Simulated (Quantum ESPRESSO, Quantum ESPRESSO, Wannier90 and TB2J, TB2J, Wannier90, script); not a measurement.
# TB2J couplings of NiS against self-consistent energies

How well do couplings taken about one state of NiS predict the energy of another order?

Calculated with Quantum ESPRESSO, Wannier90 and TB2J; PBE with U = 6 eV on Ni, plane waves, collinear spins.

### 1. The starting structure

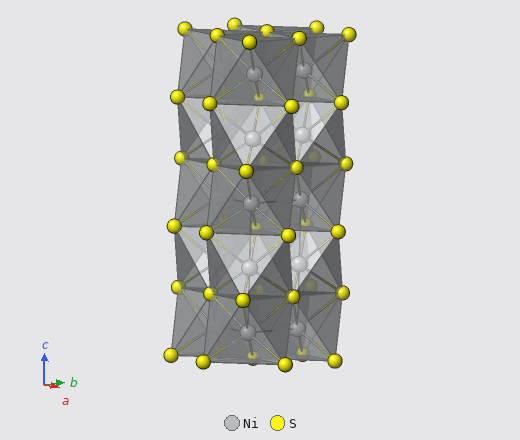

The cell as given, slightly off an axis (nickel light grey, sulfur yellow). 1×1×2 cells are drawn. Some periodic images of atoms are drawn too.

Structure file:

```cif
data_structure
_symmetry_space_group_name_H-M 'P 1'
_symmetry_Int_Tables_number 1
_cell_length_a 3.4456
_cell_length_b 3.4456
_cell_length_c 5.4050
_cell_angle_alpha 90.000
_cell_angle_beta 90.000
_cell_angle_gamma 120.000
_cell_volume 55.57
loop_
_atom_site_label
_atom_site_type_symbol
_atom_site_fract_x
_atom_site_fract_y
_atom_site_fract_z
_atom_site_occupancy
Ni1 Ni 0.00000 0.00000 0.00000 1
Ni2 Ni 0.00000 0.00000 0.50000 1
S3 S 0.33333 0.66667 0.27500 1
S4 S 0.66667 0.33333 0.77500 1
```

The cell is taken from the Crystallography Open Database. 

### 2. Collinear state

Isotropic couplings come from the two spin channels of a collinear state, so this run has no spin–orbit coupling. It also sets the energy scale for the windows.

Starting order: parallel moments.

File scf.in:

```
&control
  calculation = 'scf', prefix = 'w', outdir = './tmp', pseudo_dir = './pseudo'
/
&system
  ibrav = 0, nat = 4, ntyp = 2
  ecutwfc = 83
  occupations = 'smearing', smearing = 'fd', degauss = 0.003675
  nbnd = 31
  nspin = 2
  starting_magnetization(1) = 0.167
/
&electrons
  conv_thr = 1e-09, mixing_beta = 0.2, mixing_mode = 'TF', electron_maxstep = 100
/
CELL_PARAMETERS angstrom
 3.44560000 0.00000000 0.00000000
 -1.72280000 2.98397713 0.00000000
 0.00000000 0.00000000 5.40500000
ATOMIC_SPECIES
 Ni 1.0 Ni.upf
 S 1.0 S.upf
ATOMIC_POSITIONS crystal
 Ni 0.00000000 0.00000000 0.00000000
 Ni 0.00000000 0.00000000 0.50000000
 S 0.33333333 0.66666667 0.27500000
 S 0.66666667 0.33333333 0.77500000
K_POINTS automatic
 7 7 4 0 0 0
HUBBARD ortho-atomic
 U Ni-3d 6.0
```

Command:

```sh
> OMP_NUM_THREADS=1 mpirun -n 4 pw.x -nk 4 -in scf.in > scf.out
```

Numbers of over 12 decimals in the logs are rounded to 6 here.

Log:

```text
[excerpt: banner, timings and solver notes left out]
Program PWSCF v.7.5 starts
     bravais-lattice index     =            0
     lattice parameter (alat)  =       6.5112  a.u.
     unit-cell volume          =     375.0185 (a.u.)^3
     number of atoms/cell      =            4
     number of atomic types    =            2
     number of electrons       =        48.00
     number of Kohn-Sham states=           31
     kinetic-energy cutoff     =      83.0000  Ry
     charge density cutoff     =     332.0000  Ry
     scf convergence threshold =      1.0E-09
     mixing beta               =       0.2000
     number of iterations used =            8  TF        mixing
     Exchange-correlation= PBE
                           (   1   4   3   4   0   0   0)
     Hubbard projectors: ortho-atomic
     Hubbard parameters of DFT+U (Dudarev formulation) in eV:
     U(Ni-3d) =  6.0000
     Internal variables: lda_plus_u =T, lda_plus_u_kind = 0
     Internal variables: orbital_resolved =F, hub_pot_fix =F, apply_U = F
     celldm(1)=   6.511240  celldm(2)=   0.000000  celldm(3)=   0.000000
     celldm(4)=   0.000000  celldm(5)=   0.000000  celldm(6)=   0.000000
     crystal axes: (cart. coord. in units of alat)
               a(1) = (   1.000000   0.000000   0.000000 )
               a(2) = (  -0.500000   0.866025   0.000000 )
               a(3) = (   0.000000   0.000000   1.568667 )
     reciprocal axes: (cart. coord. in units 2 pi/alat)
               b(1) = (  1.000000  0.577350 -0.000000 )
               b(2) = (  0.000000  1.154701  0.000000 )
               b(3) = (  0.000000 -0.000000  0.637484 )
     PseudoPot. # 1 for Ni read from file:
     ./pseudo/Ni.upf
     Pseudo is Norm-conserving + core correction, Zval = 18.0
     Generated using ONCVPSP code by D. R. Hamann
     PseudoPot. # 2 for S  read from file:
     ./pseudo/S.upf
     Pseudo is Norm-conserving + core correction, Zval =  6.0
     Generated using ONCVPSP code by D. R. Hamann
     atomic species   valence    mass     pseudopotential
     Ni               18.00     1.00000     Ni( 1.00)
     S                 6.00     1.00000     S ( 1.00)
     Starting magnetic structure
     atomic species   magnetization
     Ni              0.167
     S               0.000
     12 Sym. Ops. (no inversion) found ( 6 have fractional translation)
[... cut ...]
     0.1109   0.1109   5.6256   5.6256   6.9093   6.9093   7.4925   7.4925
     8.1789   8.1789   9.4020   9.4020   9.9448   9.9448  13.4374  13.4374
    14.9435  14.9435  17.1420  17.1420  19.8217  19.8217  21.1417
          k = 0.2857 0.4949 0.0000 (  4792 PWs)   bands (ev):
   -90.9410 -90.9373 -51.2605 -51.2414 -51.2408 -51.2370 -51.2364 -51.2137
    -0.0638   0.3616   5.4004   6.1653   6.6018   7.3007   7.3255   7.8342
     8.0643   8.6468   9.0630   9.1508   9.5525   9.8325  13.1987  13.8879
    14.0239  14.0262  15.5340  20.1845  21.0476  21.1308  21.9270
          k = 0.2857 0.4949 0.1594 (  4789 PWs)   bands (ev):
   -90.9402 -90.9376 -51.2540 -51.2407 -51.2400 -51.2376 -51.2370 -51.2206
     0.0091   0.3127   5.6579   6.0238   6.4095   7.3698   7.3928   7.6492
     7.9137   8.3311   9.0918   9.2657   9.6528   9.8880  13.2023  13.4790
    14.2800  14.8202  16.7115  19.1208  20.1519  20.3398  21.5653
          k = 0.2857 0.4949-0.3187 (  4804 PWs)   bands (ev):
   -90.9387 -90.9387 -51.2392 -51.2392 -51.2386 -51.2386 -51.2377 -51.2377
     0.1729   0.1729   5.9364   5.9364   6.6687   6.6687   7.4363   7.4363
     8.1049   8.1049   9.1487   9.1487   9.8941   9.8941  13.2617  13.2617
    15.1432  15.1432  18.1972  18.1972  19.3748  19.3748  21.5979
     the Fermi energy is    12.8280 ev
!    total energy              =    -715.05116734 Ry
     estimated scf accuracy    <          2.0E-10 Ry
     smearing contrib. (-TS)   =      -0.00036704 Ry
     internal energy E=F+TS    =    -715.05080031 Ry
     The total energy is F=E-TS. E is the sum of the following terms:
     one-electron contribution =    -462.26046110 Ry
     hartree contribution      =     254.73559298 Ry
     xc contribution           =     -98.69593623 Ry
     ewald contribution        =    -409.02215432 Ry
     Hubbard energy            =       0.19215835 Ry
     total magnetization       =     3.97 Bohr mag/cell
     absolute magnetization    =     3.98 Bohr mag/cell
     convergence has been achieved in  34 iterations
     XML data file, charge density, pseudopotentials, collected wavefunctions
     Called by init_run:
     Called by electrons:
     Called by c_bands:
     Called by *egterg:
     Called by h_psi:
                                        0.00s GPU  (    1210 calls)
     General routines
     Parallel routines
     Hubbard U routines
=------------------------------------------------------------------------------=
   JOB DONE.
=------------------------------------------------------------------------------=
=------------------------------------------------------------------------------=
   JOB DONE.
=------------------------------------------------------------------------------=
```

Run time: 99 s. Hardware: 4 MPI ranks of Arm Neoverse V1, shared host; 6.6 min of CPU time.

This step gave:

```
Fermi energy           : 12.83 eV
magnetization          : 3.97 μB
absolute magnetization : 3.98 μB
```

Spin moment in the sphere by atom:

| atom | spin moment in the sphere (μB) |
| --- | --- |
| Ni1 | 1.56 |
| Ni2 | 1.56 |
| S3 | 0.28 |
| S4 | 0.28 |

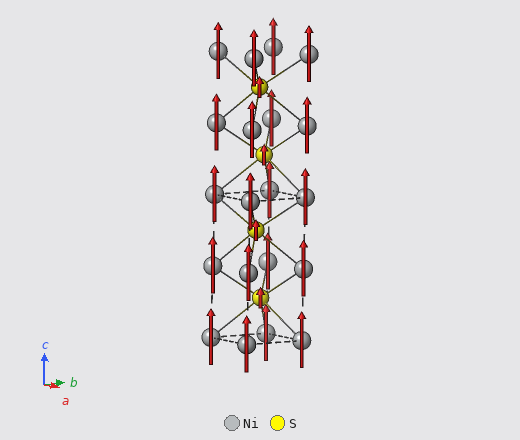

Spin moment in the sphere as arrows, the longest 1.56 μB. Up and down stand for the sign. Arrows give size and sign along the axis of quantisation, drawn up and down the page. Each arrow also spans its atom, so small moments look longer than they are. Bonds to atoms that aren't drawn are left out. 1×1×2 cells are drawn. Some periodic images of atoms are drawn too.

The run ends ferromagnetic, in the typed pattern.

### 3. States on the Wannier mesh

This interface needs every point of a uniform mesh, without symmetry, and many empty states for the outer window.

File nscf.in:

```
&control
  calculation = 'nscf', prefix = 'w', outdir = './tmp', pseudo_dir = './pseudo', verbosity = 'low'
/
&system
  ibrav = 0, nat = 4, ntyp = 2
  ecutwfc = 83
  occupations = 'smearing', smearing = 'fd', degauss = 0.003675
  nbnd = 40
  nspin = 2
  starting_magnetization(1) = 0.167
  nosym = .true., noinv = .true.
/
&electrons
  conv_thr = 1e-09, mixing_beta = 0.2, mixing_mode = 'TF', electron_maxstep = 100, diago_full_acc = .true.
/
CELL_PARAMETERS angstrom
 3.44560000 0.00000000 0.00000000
 -1.72280000 2.98397713 0.00000000
 0.00000000 0.00000000 5.40500000
ATOMIC_SPECIES
 Ni 1.0 Ni.upf
 S 1.0 S.upf
ATOMIC_POSITIONS crystal
 Ni 0.00000000 0.00000000 0.00000000
 Ni 0.00000000 0.00000000 0.50000000
 S 0.33333333 0.66666667 0.27500000
 S 0.66666667 0.33333333 0.77500000
K_POINTS crystal
75
 0.0000000000 0.0000000000 0.0000000000 0.01333333
 0.0000000000 0.0000000000 0.3333333333 0.01333333
 0.0000000000 0.0000000000 0.6666666667 0.01333333
 ... (the rest of the uniform mesh)
HUBBARD ortho-atomic
 U Ni-3d 6.0
```

Command:

```sh
> OMP_NUM_THREADS=1 mpirun -n 4 pw.x -nk 4 -in nscf.in > nscf.out
```

Log:

```text
[excerpt: banner, timings and solver notes left out]
[banner, memory and clock lines left out]
     bravais-lattice index     =            0
     lattice parameter (alat)  =       6.5112  a.u.
     unit-cell volume          =     375.0185 (a.u.)^3
     number of atoms/cell      =            4
     number of atomic types    =            2
     number of electrons       =        48.00
     number of Kohn-Sham states=           40
     kinetic-energy cutoff     =      83.0000  Ry
     charge density cutoff     =     332.0000  Ry
[...]
0.000  0.351  0.000 -0.000  0.734
     Number of occupied Hubbard levels =   16.8766
     Atomic wfc used for Hubbard projectors are orthogonalized
     Starting wfcs are   28 randomized atomic wfcs +   12 random wfcs
     Band Structure Calculation
     End of band structure calculation
     Number of k-points >= 100: set verbosity='high' to print the bands.
     the Fermi energy is    12.8391 ev
     (compare with:    12.8280 eV, computed in scf)
     XML data file, pseudopotentials, collected wavefunctions
                                        0.00s GPU  (    1794 calls)
     Hubbard U routines
     Hubbard U routines
```

Elapsed: 1.9 min, on 4 MPI ranks; 7.8 min of CPU time.

### 4. The interface to Wannier90, spin up

Overlaps and projections are written for Wannier90; the same call with spin_component = 'down' serves the other channel.

File pw2wan.in:

```
&inputpp
  outdir = './tmp', prefix = 'w', seedname = 'w_up'
  write_mmn = .true., write_amn = .true., spin_component = 'up'
/
```

Command:

```sh
> OMP_NUM_THREADS=1 mpirun -n 4 pw2wannier90.x -in pw2wan.in > pw2wannier90_up.out
```

Log:

```text
[excerpt: banner, timings and solver notes left out]
[banner, memory and clock lines left out]
     Reading nscf_save data
     ./tmp/w.save/
     IMPORTANT: XC functional enforced from input :
     Exchange-correlation= PBE
                           (   1   4   3   4   0   0   0)
     Any further DFT definition will be discarded
     Please, verify this is what you really want
     Reading collected, re-writing distributed wavefunctions
      Spin CASE ( up )
  Wannier mode is: standalone
  -----------------
  *** Reading nnkp
  -----------------
[...]
[... cut ...]
    0.500005    0.288672    1.215717  1  2  1    1.000000
    0.500005    0.288672    1.215717  1  3  1    1.000000
  Reading data about k-point neighbours
  All neighbours are found
  Opening pp-files
  *** Compute  A projections
  Number of local k points =      150
  AMN calculated
  ---------------
  *** Compute  M
  ---------------
  Number of local k points =      150
  MMN calculated
  *** Orbital terms are not computed
  *** SHC terms are not computed
  ----------------
  *** Write bands
  ----------------
  *** Plot info is not printed
  *** Parity info is not printed
  ------------
  *** Stop pp
  ------------
     Internal routines:
     Internal routines:
```

Elapsed: 24 s, on 4 MPI ranks.

### 5. Wannier90, spin up

The subspace is chosen for smoothness across the zone with the frozen states kept; with no localisation steps the functions are the projections of the trial orbitals on that subspace.

File w_up.win:

```
num_wann = 20
num_bands = 32
exclude_bands = 1-8
dis_win_max = 26.44
dis_froz_max = 15.83
dis_num_iter = 200
dis_conv_tol = 1e-7
dis_mix_ratio = 0.8
num_iter = 0
conv_tol = 1e-6
conv_window = 4
num_print_cycles = 50
guiding_centres = true
write_hr = true
write_xyz = true
begin projections
f=0.000000,0.000000,0.000000:s;d
f=0.000000,0.000000,0.500000:s;d
f=0.333333,0.666667,0.275000:s;p
f=0.666667,0.333333,0.775000:s;p
end projections
begin unit_cell_cart
ang
 3.44560000 0.00000000 0.00000000
 -1.72280000 2.98397713 0.00000000
 0.00000000 0.00000000 5.40500000
end unit_cell_cart
begin atoms_frac
Ni 0.00000000 0.00000000 0.00000000
Ni 0.00000000 0.00000000 0.50000000
S 0.33333333 0.66666667 0.27500000
S 0.66666667 0.33333333 0.77500000
end atoms_frac
mp_grid = 5 5 3
begin kpoints
 0.0000000000 0.0000000000 0.0000000000
 0.0000000000 0.0000000000 0.3333333333
 0.0000000000 0.0000000000 0.6666666667
 ... (the rest of the uniform mesh)
end kpoints
```

Command:

```sh
> OMP_NUM_THREADS=1 mpirun -n 4 wannier90.x w_up > wannier90_up.out
```

Log:

```text
[excerpt: banners, tables of k-points and intermediate centres left out]
                                    SYSTEM
                                    ------
                              Lattice Vectors (Ang)
                    a_1     3.445600   0.000000   0.000000
                    a_2    -1.722800   2.983977   0.000000
                    a_3     0.000000   0.000000   5.405000
                   Unit Cell Volume:      55.57200  (Ang^3)
                        Reciprocal-Space Vectors (Ang^-1)
                    b_1     1.823539   1.052821  -0.000000
[...]
 All done: wannier90 exiting
```

This step gave:

- gauge-invariant spread: 17.63 Å²
- diagonal spread: 0.09813 Å²
- off-diagonal spread: 7.337 Å²
- total spread: 25.07 Å²

Interpolated by postw90 (geninterp) along a path through the zone, the model misses the run's bands near the Fermi energy by 16 meV r.m.s. (69 meV at most).

### 6. Wannier90, spin down

w_dn.win is the same file as w_up.win; the overlaps are those of the other spin channel.

Command:

```sh
> OMP_NUM_THREADS=1 mpirun -n 4 wannier90.x w_dn > wannier90_dn.out
```

Log:

```text
[excerpt: banners, tables of k-points and intermediate centres left out]
                                    SYSTEM
                                    ------
                              Lattice Vectors (Ang)
                    a_1     3.445600   0.000000   0.000000
                    a_2    -1.722800   2.983977   0.000000
                    a_3     0.000000   0.000000   5.405000
                   Unit Cell Volume:      55.57200  (Ang^3)
                        Reciprocal-Space Vectors (Ang^-1)
                    b_1     1.823539   1.052821  -0.000000
[...]
 All done: wannier90 exiting
```

Hardware: 4 MPI ranks.

Wannier90's subspace iteration was stopped at its cap, which is common practice; the check of the interpolation is the first test of the model.

Read from the output:

```
gauge-invariant spread : 17.49 Å²
diagonal spread        : 0.2981 Å²
off-diagonal spread    : 9.489 Å²
total spread           : 27.28 Å²
```

Interpolated by postw90 (geninterp) along a path through the zone, the model misses the run's bands near the Fermi energy by 39 meV r.m.s. (209 meV at most).

### 7. Couplings by TB2J, mesh 9×9×5

TB2J builds Green's functions from the two spin models and rotates the on-site exchange splitting of each magnetic atom.

Command:

```sh
> OMP_NUM_THREADS=1 wann2J.py --posfile POSCAR --efermi 12.8280 --kmesh 9 9 5 --elements Ni --prefix_up w_up --prefix_down w_dn --emin -16.6 --nz 60 --rcut 8 --np 1 --output_path TB2J_results > tb2j.out
```

Log:

```text
TB2J version 0.9.22
Copyright (C) 2018-2026  TB2J group.
This software is distributed with the 2-Clause BSD License, without any warranty. For more details, see the LICENSE file delivered with this software.
Reading atomic structure from file ./POSCAR.
Reading Wannier90 hamiltonian: spin up.
Reading Wannier90 hamiltonian: spin down.
Starting to calculate exchange.
Using CPU for calculation.
starting to prepare eigenvalues and eigenvectors for 405 k-points...
Finished preparing eigenvalues and eigenvectors.
starting to prepare eigenvalues and eigenvectors for 405 k-points...
Finished preparing eigenvalues and eigenvectors.
A gap is found at -15.940470, set emin to it.
Green's function Calculation started.
All calculation finished. The results are in TB2J_results directory.
```

The first shells (meV; mean, least and largest); the sums below use all pairs:

| pair | distance (Å) | pairs | mean | least | largest |
| --- | --- | --- | --- | --- | --- |
| Ni-Ni | 2.703 | 4 | -11.3 | -11.3 | -11.3 |
| Ni-Ni | 3.446 | 12 | 0.755 | 0.669 | 0.830 |
| Ni-Ni | 4.379 | 24 | -4.49 | -4.59 | -4.37 |
| Ni-Ni | 5.405 | 4 | 1.82 | 1.79 | 1.84 |
| Ni-Ni | 5.968 | 12 | 0.0594 | 0.0536 | 0.0642 |
| Ni-Ni | 6.410 | 24 | 0.601 | 0.561 | 0.636 |
| Ni-Ni | 6.551 | 24 | -0.0696 | -0.0954 | -0.0374 |
| Ni-Ni | 6.891 | 12 | -0.208 | -0.241 | -0.178 |

A run on the coarser mesh 5×5×3 gave -15.1 meV for the first shell, so the couplings aren't converged in the mesh.

(Part 1 of 2 ends here.)

[Logs and program files are shortened in this print: banners, set-up blocks, solver, clock and traceback lines can be left out without a mark of their own.]

[Logs are printed without paths, hosts, clocks, repeated set-up lines and the standing remarks that a program may print on its own settings, such as how far it seeks lower states.]

[Hosts, paths, dates, database ids (printed as entryN), source tags and the programs' standing remarks are cut or masked in the printed files.]

[Where a cell is said to come from a database of computed structures, the database is the Materials Project.]

[Lattice constants of own cells that a recipe calls measured were typed without a cited source.]
